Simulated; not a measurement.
# V_O in MgO (Fm-3m), charge +2

Wanted: the geometry of V_O at charge +2 in MgO (Fm-3m), and the states that it brings. We take a cell of 54 host atoms with 1 O taken out.

Method: plane-wave PAW DFT, r2SCAN; relaxation and single points of a defect supercell at fixed charge in a uniform background.

**1. Starting point**

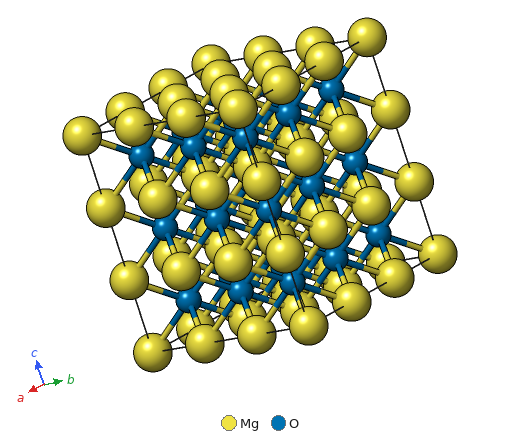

The cell as given, slightly off an axis (magnesium yellow, oxygen blue). Bonds to atoms that aren't drawn are left out. Some periodic images of atoms are drawn too.

The cell holds 53 atoms: 27 Mg and 26 O. Cell: a = 8.919 Å, b = 8.919 Å, c = 8.919 Å, α = 60.0°, β = 60.0°, γ = 60.0°. It derives from MgO (space group Fm-3m). Nearest the centre at fractional (0.500, 0.500, 0.500): Mg46 at 2.10 Å, Mg50 at 2.10 Å, Mg34 at 2.10 Å, Mg28 at 2.10 Å, Mg44 at 2.10 Å, Mg32 at 2.10 Å, O26 at 2.97 Å, O24 at 2.97 Å. The cell carries charge +2.

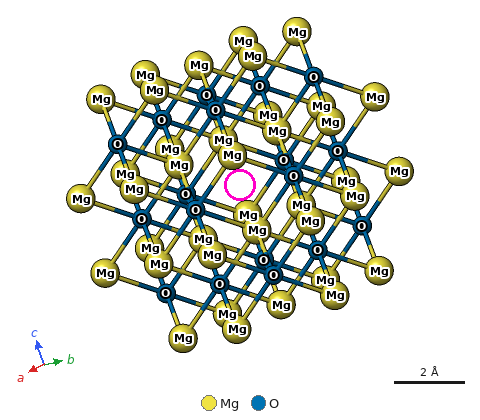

The atoms within 5 Å of the centre. A ring marks the centre wherever it is empty.

Coordinates:

```xyz
53
Lattice="0.0000 6.3066 6.3066 6.3066 0.0000 6.3066 6.3066 6.3066 0.0000" Properties=species:S:1:pos:R:3 pbc="T T T"
Mg    0.0000    0.0000    0.0000
O     2.1022    2.1022    2.1022
Mg    2.1022    2.1022    0.0000
O     4.2044    4.2044    2.1022
Mg    4.2044    4.2044    0.0000
O     6.3066    6.3066    2.1022
Mg    2.1022    0.0000    2.1022
O     4.2044    2.1022    4.2044
Mg    4.2044    2.1022    2.1022
O     6.3066    4.2044    4.2044
Mg    6.3066    4.2044    2.1022
O     8.4088    6.3066    4.2044
Mg    4.2044    0.0000    4.2044
O     6.3066    2.1022    6.3066
Mg    6.3066    2.1022    4.2044
O     8.4088    4.2044    6.3066
Mg    8.4088    4.2044    4.2044
O    10.5110    6.3066    6.3066
Mg    0.0000    2.1022    2.1022
O     2.1022    4.2044    4.2044
Mg    2.1022    4.2044    2.1022
O     4.2044    6.3066    4.2044
Mg    4.2044    6.3066    2.1022
O     6.3066    8.4088    4.2044
Mg    2.1022    2.1022    4.2044
O     4.2044    4.2044    6.3066
Mg    4.2044    4.2044    4.2044
Mg    6.3066    6.3066    4.2044
O     8.4088    8.4088    6.3066
Mg    4.2044    2.1022    6.3066
O     6.3066    4.2044    8.4088
Mg    6.3066    4.2044    6.3066
O     8.4088    6.3066    8.4088
Mg    8.4088    6.3066    6.3066
O    10.5110    8.4088    8.4088
Mg    0.0000    4.2044    4.2044
O     2.1022    6.3066    6.3066
Mg    2.1022    6.3066    4.2044
O     4.2044    8.4088    6.3066
Mg    4.2044    8.4088    4.2044
O     6.3066   10.5110    6.3066
Mg    2.1022    4.2044    6.3066
O     4.2044    6.3066    8.4088
Mg    4.2044    6.3066    6.3066
O     6.3066    8.4088    8.4088
Mg    6.3066    8.4088    6.3066
O     8.4088   10.5110    8.4088
Mg    4.2044    4.2044    8.4088
O     6.3066    6.3066   10.5110
Mg    6.3066    6.3066    8.4088
O     8.4088    8.4088   10.5110
Mg    8.4088    8.4088    8.4088
O    10.5110   10.5110   10.5110
```

The host's dielectric constants go in as inputs: 3.23 for the electrons alone, 10.09 with the ions, from a response run on this crystal (DFPT, PBEsol) at that run's own cell.

The cell's shortest repeat is 8.9 Å.

**2. Relaxation, r2SCAN**

Random displacements of about 0.05 Å break the site symmetry at the start, so that the relaxation can reach a distorted minimum if there is one. Forces are taken at one point at (¼, ¼, ¼). The cell holds 2 electrons fewer than the neutral one, with a uniform background that keeps it neutral on the whole.

qp2.relax/input.yaml reads:

```yaml
crystal:
  lattice:
    - [0.0, 2.10219755, 2.10219755]
    - [2.10219755, 0.0, 2.10219755]
    - [2.10219755, 2.10219755, 0.0]
  atoms:
    - { symbol: Mg, position: [0.0, 0.0, 0.0] }
    - { symbol: O, position: [0.5, 0.5, 0.5] }
  supercell: [3, 3, 3]
  defects: [{ vacancy: 27 }]
total_charge: 2
basis:
  ecutwfc: 500
  xc_grid: 2
hamiltonian:
  xc: r2scan
kpoints:
  mp_grid: { grid: [1, 1, 1], shift: [0.25, 0.25, 0.25] }
scf:
  occupations: { method: fixed }
  max_iter: 60
output:
  forces: true
  charged_corrections: { epsilon: 3.23, static_epsilon: 10.09 }
relax:
  f_tol: 0.02
  max_steps: 80
  random_displacement: { amplitude: 0.05, seed: 4055 }
checkpoint:
  write: "../qp2.relax.run"
  compress: false
  write_wavefunctions: true
  write_every: 100000
```

On the command line:

```
$ dft run input.yaml --threads 4 --pin off --max-ram 7536MiB --backend cpu --events-out ev --progress --plain --runs-dir out
```

Numbers of over 12 decimals in the logs are rounded to 6 here.

What it wrote:

```text
[... repeated set-up lines and file paths are left out, and long positions are rounded to six places ...]
Engine: dft, aarch64-unknown-linux-gnu
Pseudopotentials: kind: paw
Pseudopotential: Mg, paw, valence charge 10, recommended cutoff 500 eV (meta_gga), Mg.paw
Pseudopotential: O, paw, valence charge 6, recommended cutoff 500 eV (meta_gga), O.paw
Functional definition: r2SCAN
  parameter k0 = 0.174
  parameter k1 = 0.065
  parameter a1 = 4.9479
  exchange = r2scan_x(k0 = k0, k1 = k1, a1 = a1)
  correlation = r2scan_c
Crystal: 53 atoms, lattice volume = 501.666 Å³
Basis set: ecut = 500 eV, 12675 PW (Γ), exchange–correlation on 144×144×144 points (8 copies of the dense FFT grid, shifted against one another)
Bands: 265, of which v1, the nominal top of the filled ones, is band 212 counted from 1 (211 counted from 0)
Symmetry: 1 space group operations
k-points: 1
Non-local potential: Mg, projectors of the file, l = 0: 3, l = 1: 2, l = 2: 1
Non-local potential: O, projectors of the file, l = 0: 2, l = 1: 2, l = 2: 1
PAW form: soft (Blöchl's): semilocal exchange-correlation on the pseudo side does not see the compensation charge
PAW frozen core: Mg, regenerated for the run's functional (the file was generated under x = pbe(κ = 0.804, μ = 0.219515), c = pbe(β = 0.066725))
PAW frozen core: O, regenerated for the run's functional (the file was generated under x = pbe(κ = 0.804, μ = 0.219515), c = pbe(β = 0.066725))
PAW one-centre angular grid: Mg, 302 points (default); XC on 224 Gauss nodes
PAW one-centre angular grid: O, 302 points (default); XC on 160 Gauss nodes
Initial density: superposition of atomic densities (neutral atoms scaled as one to the charged cell's electrons: chi_scale 0, normalization atom), corrected by the library's trained network
Initial wavefunctions: pseudopotential atomic-orbital guess
Functional: x = r2scan, c = r2scan; τ floored in thin density (d = 2e-4 eV/Å³)
SCF iter   1: F=—  HF=-66899.169631 eV  |F-HF|=—  |Δ(HF+E_count)|=         —  Δρ=2.82e-2  dr2=8.42e0  dr2_τ=2.05e0  ethr=1.77e-3  ⟨swp⟩=5.0  Hψ=771  notcnv=0  defer=51
preconditioner: auto → Resta (q_TF=auto, 2.653 Å⁻¹)  ε∞=2.9  [insulator: Δε(μ)=2.831 eV  Ē_g=17.223 eV  n_scr=168 (ndim 8)  ℏωp=23.9 eV  f_vac=0.000  ε∞_Penn≈2.9]
SCF iter   2: F=—  HF=-66898.920458 eV  |F-HF|=—  |Δ(HF+E_count)|=   2.49e-1  Δρ=1.38e-2  dr2=2.18e0  dr2_τ=3.55e-2  ethr=1.77e-3  ⟨swp⟩=3.0  Hψ=330  notcnv=0  defer=51
SCF iter   3: F=—  HF=-66898.371035 eV  |F-HF|=—  |Δ(HF+E_count)|=   5.49e-1  Δρ=3.41e-3  dr2=6.60e-2  dr2_τ=9.50e-3  ethr=5.15e-4  ⟨swp⟩=3.0  Hψ=410  notcnv=0  defer=50
SCF iter   4: F=—  HF=-66898.371302 eV  |F-HF|=—  |Δ(HF+E_count)|=   2.67e-4  Δρ=1.53e-3  dr2=1.19e-2  dr2_τ=1.25e-3  ethr=1.56e-5  ⟨swp⟩=3.0  Hψ=368  notcnv=0  defer=51
SCF iter   5: F=—  HF=-66898.372630 eV  |F-HF|=—  |Δ(HF+E_count)|=   1.33e-3  Δρ=8.62e-4  dr2=3.70e-3  dr2_τ=4.11e-4  ethr=2.80e-6  ⟨swp⟩=2.0  Hψ=323  notcnv=0  defer=51
SCF iter   6: F=—  HF=-66898.372828 eV  |F-HF|=—  |Δ(HF+E_count)|=   1.97e-4  Δρ=2.14e-4  dr2=2.09e-4  dr2_τ=1.04e-5  ethr=8.72e-7  ⟨swp⟩=2.0  Hψ=323  notcnv=0  defer=51
SCF iter   7: F=—  HF=-66898.372986 eV  |F-HF|=—  |Δ(HF+E_count)|=   1.58e-4  Δρ=1.19e-4  dr2=6.28e-5  dr2_τ=6.93e-6  ethr=4.94e-8  ⟨swp⟩=2.0  Hψ=404  notcnv=0  defer=51
SCF iter   8: F=-66898.372974 eV  HF=-66898.372974 eV  |F-HF|=4.92e-7  |Δ(HF+E_count)|=   1.21e-5  Δρ=2.66e-5  dr2=3.67e-6  dr2_τ=2.42e-7  ethr=2.36e-9  ⟨swp⟩=2.0  Hψ=802  notcnv=0
SCF 1 converged in 8 iterations: F = -66898.372974 eV  dr2 = 3.67e-6
  greatest PAW one-centre occupation: 1.000 electrons in one spin orbital (limit 2), on the Mg atom at site 24 (counted from 0), in its partial waves of l = 0
relax step   1: F+E_penalty+E_count = -66898.37297435 eV  Δ(F+E_penalty+E_count) = +0.000e0 eV  max|allowed force component| = 3.828e0 eV/Å  Δτ_max = 0.0000 Å  (8 SCF iters, dr2 threshold 1.00e-5 eV, accepted)
[... the SCF cycles and remarks between the steps are left out from here to the last step ...]
relax step   2: F+E_penalty+E_count = -66901.10287161 eV  Δ(F+E_penalty+E_count) = -2.730e0 eV  max|allowed force component| = 1.015e0 eV/Å  Δτ_max = 0.1950 Å  (6 SCF iters, dr2 threshold 1.00e-4 eV, accepted)
relax step   3: F+E_penalty+E_count = -66901.59872895 eV  Δ(F+E_penalty+E_count) = -4.959e-1 eV  max|allowed force component| = 9.275e-2 eV/Å  Δτ_max = 0.0635 Å  (6 SCF iters, dr2 threshold 6.44e-5 eV, accepted)
relax step   4: F+E_penalty+E_count = -66901.60204594 eV  Δ(F+E_penalty+E_count) = -3.317e-3 eV  max|allowed force component| = 6.394e-3 eV/Å  Δτ_max = 0.0062 Å  (5 SCF iters, dr2 threshold 5.38e-7 eV, accepted)
iter 1 solved again at ethr=6.25e-11 eV; its pass at ethr=3.10e-3 eV (dr2=2.65e-7 eV) is discarded
SCF iter   1: F=—  HF=-66901.602046 eV  |F-HF|=—  |Δ(HF+E_count)|=         —  Δρ=9.25e-6  dr2=2.65e-7  dr2_τ=2.05e-8  ethr=6.25e-11  ⟨swp⟩=1.0  Hψ=645  notcnv=0  defer=48
SCF iter   2: F=-66901.602046 eV  HF=-66901.602046 eV  |F-HF|=3.59e-8  |Δ(HF+E_count)|=   7.29e-8  Δρ=5.34e-6  dr2=9.65e-8  dr2_τ=5.97e-9  ethr=2.36e-11  ⟨swp⟩=2.0  Hψ=767  notcnv=0
SCF 5 converged in 2 iterations: F = -66901.602046 eV  dr2 = 9.65e-8
relax step   5: F+E_penalty+E_count = -66901.60204598 eV  Δ(F+E_penalty+E_count) = -3.872e-8 eV  max|allowed force component| = 6.437e-3 eV/Å  Δτ_max = 0.0000 Å  (2 SCF iters, accepted)
NSCF: frozen V_eff on 1 k-points
the band table was solved once a step of the walk had ended and its energy, with any forces and stress, was formed, with the checks that follow a solve (1086 applications of the Hamiltonian). They found nothing against the state; [...]
iter 1 solved again at ethr=2.28e-11 eV; its pass at ethr=3.10e-3 eV (dr2=9.65e-8 eV) is discarded
SCF iter   1: F=—  HF=-66901.602046 eV  |F-HF|=—  |Δ(HF+E_count)|=         —  Δρ=5.34e-6  dr2=9.65e-8  dr2_τ=5.98e-9  ethr=2.28e-11  ⟨swp⟩=1.0  Hψ=736  notcnv=0
SCF iter   2: F=-66901.602046 eV  HF=-66901.602046 eV  |F-HF|=1.34e-8  |Δ(HF+E_count)|=   2.98e-8  Δρ=3.22e-6  dr2=3.97e-8  dr2_τ=1.96e-9  ethr=2.28e-11  ⟨swp⟩=3.0  Hψ=684  notcnv=0
SCF 6 converged in 2 iterations: F = -66901.602046 eV  dr2 = 3.97e-8
NSCF: frozen V_eff on 1 k-points
the band table was solved once a step of the walk had ended and its energy, with any forces and stress, was formed, with the checks that follow a solve (781 applications of the Hamiltonian). They found nothing against the state; [...]
SCF converged after 2 iterations
Free energy (F): -66901.602046 eV
Harris-Foulkes:  -66901.602046 eV  (|F-HF|=1.34e-8)
Internal energy: -66901.602046 eV  (E = F + TS)
E sigma→0 (E₀):  -66901.602046 eV
Fermi energy:    7.607185 eV
--- Per-component energies (eV) ---
  E_band       = -8445.187443
  E_kinetic    = 6731.409309
  E_local      = -44031.021954  (includes V_loc(G=0)·N_el)
  E_nonlocal   = 3798.677549
  E_hartree    = 15403.058409
  E_xc         = -2696.086314
  E_vxc        = -3891.905603  (∫ρ·V_xc dr)
  E_paw        = -12151.113921  (= ΣΔE_a)
  E_vpaw       = -2110.739643  (= ΣTr[D̂ρ^β])
  E_aug_tail   = 0.027102  (compensation charges beyond the density's cutoff)
  E_vtau       = 252.251087  (kinetic-family band-sum trace: ∫τ·v_τ [+ j·A + Jᵃ·Aᵃ] dr)
  E_ewald      = -33955.014141
  E_core_change = -1.538084  (= ΣΔE_core)
  E_smearing   = -0.000000  (= −TS)
  E_closure    = 0.000000  (closes the sum)
  E_deformation_potential = 36.510681  (in the stress; not in F)
  Σ components = -66901.602046   (vs F -66901.602046, Δ=0.00e0)
--- Forces (eV/Å), atoms counted from 1 ---
  atom   1  Mg     0.00113321    -0.00096947     0.00073399
  atom   2  O      0.00174597    -0.00066662     0.00130814
  [... 9 atoms left out ...]
  atom  12  O     -0.00323193    -0.00049136     0.00595944
  [... 3 atoms left out ...]
  atom  16  O     -0.00319446     0.00394325     0.00053374
  [... 11 atoms left out ...]
  atom  28  Mg    -0.00138682     0.00011531     0.00314385
  atom  29  O      0.00108513     0.00032863    -0.00115983
  [... 1 atom left out ...]
  atom  31  O     -0.00267801     0.00375734    -0.00267827
  atom  32  Mg     0.00034882     0.00247819    -0.00019919
  [... 1 atom left out ...]
  atom  34  Mg    -0.00448414     0.00081730     0.00003103
  [... 9 atoms left out ...]
  atom  44  Mg     0.00275471    -0.00064987    -0.00076476
  [... 1 atom left out ...]
  atom  46  Mg     0.00010435    -0.00294353     0.00020179
  [... 3 atoms left out ...]
  atom  50  Mg     0.00124622     0.00032110    -0.00289671
  [... 3 atoms left out ...]
  max |Σ_I F_I| component: 2.89e-2 eV/Å
--- Charged-cell corrections in eV (Makov–Payne, q = +2.000 e, ε = 10.090) ---
  F (periodic)     = -66901.602046  (uncorrected; the corrections below are reported, never added to it)
  E_corr1          = +1.037510  (monopole, q²α_M/2εL)
  F Makov-Payne    = -66900.564536  (F + E_corr1; no measured alignment; for a localised charge, not one spread in a band: unchecked)
  no potential alignment in this run, which stands beside a crystal: run the host's input off dft write-host-input, and read the two finished runs by dft place-levels (neither reads a slab, a wire or a sheet, whose cell leaves a vacuum)
--- Band table (eV) ---
  k-point 0: bands = ["-67.4178", "-67.4171", "-67.4169", "-67.4165", [... 257 left out ...] "21.1861", "21.1863", "21.2702", "21.2705"]
--- Relaxed structure (5 steps of the walk, 5 accepted, 0 SCFs on fresh bases) ---
  F+E_penalty+E_count = -66901.60204598 eV   max|allowed force component| = 6.437e-3 eV/Å
  atoms:
    - { symbol: Mg, position: [1.510161878566518e-6, -0.000829, 0.000336] }
    - { symbol: O, position: [0.166319, 0.165505, 0.166653] }
    [... 9 atoms left out ...]
    - { symbol: O, position: [0.173077, 0.499183, 0.827234] }
    [... 3 atoms left out ...]
    - { symbol: O, position: [0.173090, 0.826088, 0.500329] }
    [... 11 atoms left out ...]
    - { symbol: Mg, position: [0.318618, 0.317824, 0.681732] }
    - { symbol: O, position: [0.500019, 0.499231, 0.826930] }
    [... 1 atom left out ...]
    - { symbol: O, position: [0.499975, 0.826075, 0.173473] }
    - { symbol: Mg, position: [0.318631, 0.680575, 0.318955] }
    [... 1 atom left out ...]
    - { symbol: Mg, position: [0.318592, 0.680579, 0.681684] }
    [... 9 atoms left out ...]
    - { symbol: Mg, position: [0.681394, 0.317808, 0.318957] }
    [... 1 atom left out ...]
    - { symbol: Mg, position: [0.681354, 0.317797, 0.681701] }
    [... 3 atoms left out ...]
    - { symbol: Mg, position: [0.681353, 0.680553, 0.318931] }
    [... 3 atoms left out ...]
```

Elapsed: 99 s, on 4 threads of Arm Neoverse N1, shared host; peak memory 1.4 GiB; 6.2 min of CPU time.

Relaxation path:

| step | energy less that of the first step (eV) | largest force component (eV/Å) |
| --- | --- | --- |
| 1 | 0.0000 | 3.8279 |
| 2 | -2.7299 | 1.0150 |
| 3 | -3.2258 | 0.0928 |
| 4 | -3.2291 | 0.0064 |
| 5 | -3.2291 | 0.0064 |

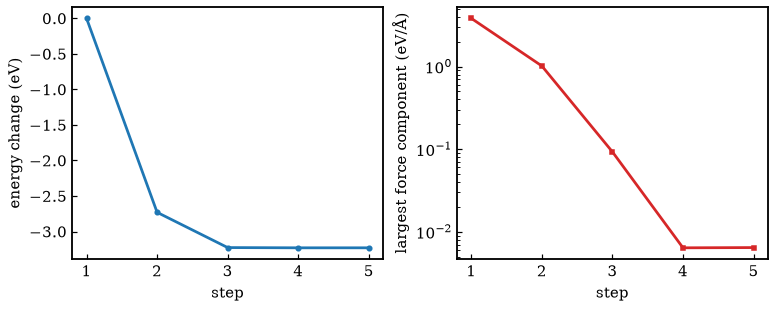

Energy and largest force along the relaxation.

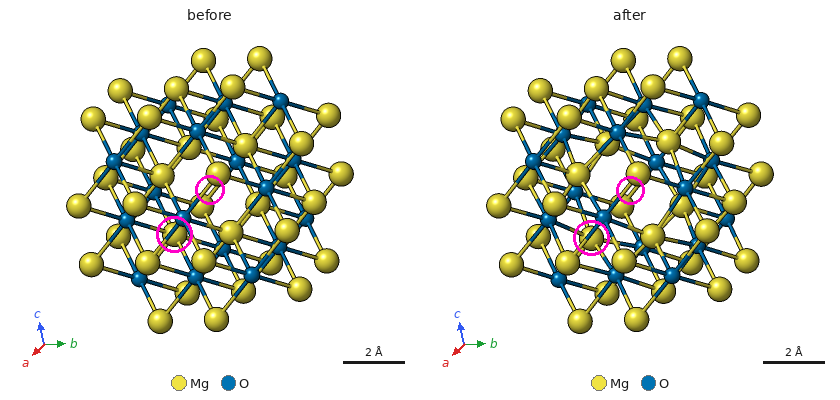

Before and after: the atoms that start within 5 Å of the centre. Mg44, which moves most, is ringed if it is among them. A ring with no atom in it marks the empty centre.

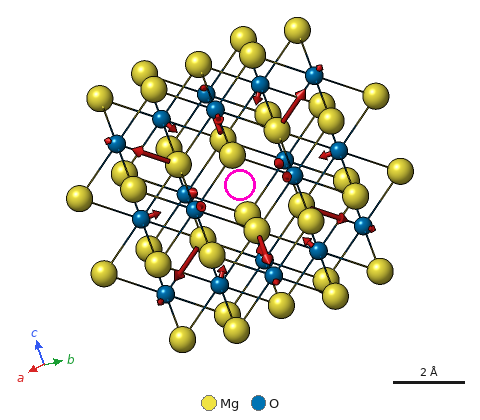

Displacements in the relaxation from the typed sites near the centre, exaggerated, the mean shift taken out; the longest in the cell stands for 0.19 Å. A ring marks the centre wherever it is empty.

The atoms that moved most (Å, from the sites as typed, ahead of the random displacement, the mean shift of all atoms taken out):

| atom | dx | dy | dz | length |
| --- | --- | --- | --- | --- |
| Mg44 | -0.186 | 0.000 | 0.000 | 0.186 |
| Mg28 | 0.000 | 0.000 | -0.185 | 0.185 |
| Mg34 | 0.185 | 0.000 | 0.000 | 0.185 |
| Mg46 | 0.000 | 0.185 | 0.000 | 0.185 |
| Mg32 | 0.000 | -0.185 | 0.000 | 0.185 |
| Mg50 | 0.000 | 0.000 | 0.185 | 0.185 |
| O22 | 0.042 | 0.000 | 0.042 | 0.060 |
| O45 | 0.000 | -0.042 | -0.042 | 0.060 |

The largest force component ends at 0.0064 eV/Å, within the tolerance of 0.02 eV/Å. The energy fell by 3.23 eV, counted from the randomly displaced start.

Neighbours of the ideal centre at the end:

| atom | distance (Å) |
| --- | --- |
| Mg50 | 2.282 |
| Mg34 | 2.285 |
| Mg32 | 2.286 |
| Mg46 | 2.290 |
| Mg44 | 2.291 |
| Mg28 | 2.293 |
| O33 | 2.908 |
| O31 | 2.910 |
| O45 | 2.911 |
| O16 | 2.912 |
| O29 | 2.913 |
| O26 | 2.914 |
| O43 | 2.915 |
| O10 | 2.916 |
| O12 | 2.917 |
| O22 | 2.919 |

(Part 1 of 2 ends here.)

[Logs are printed without paths, hosts, clocks, repeated set-up lines and the standing remarks that a program may print on its own settings, such as how far it seeks lower states.]

[Hosts, paths, dates, database ids (printed as entryN), source tags and the programs' standing remarks are cut or masked in the printed files.]

[A defect's name tells the site on which it was built; relaxed atoms can leave that site.]

[For some hosts the program warned that the k-mesh of the response run may be too coarse for force constants and the static dielectric constant; such warnings are not shown here.]
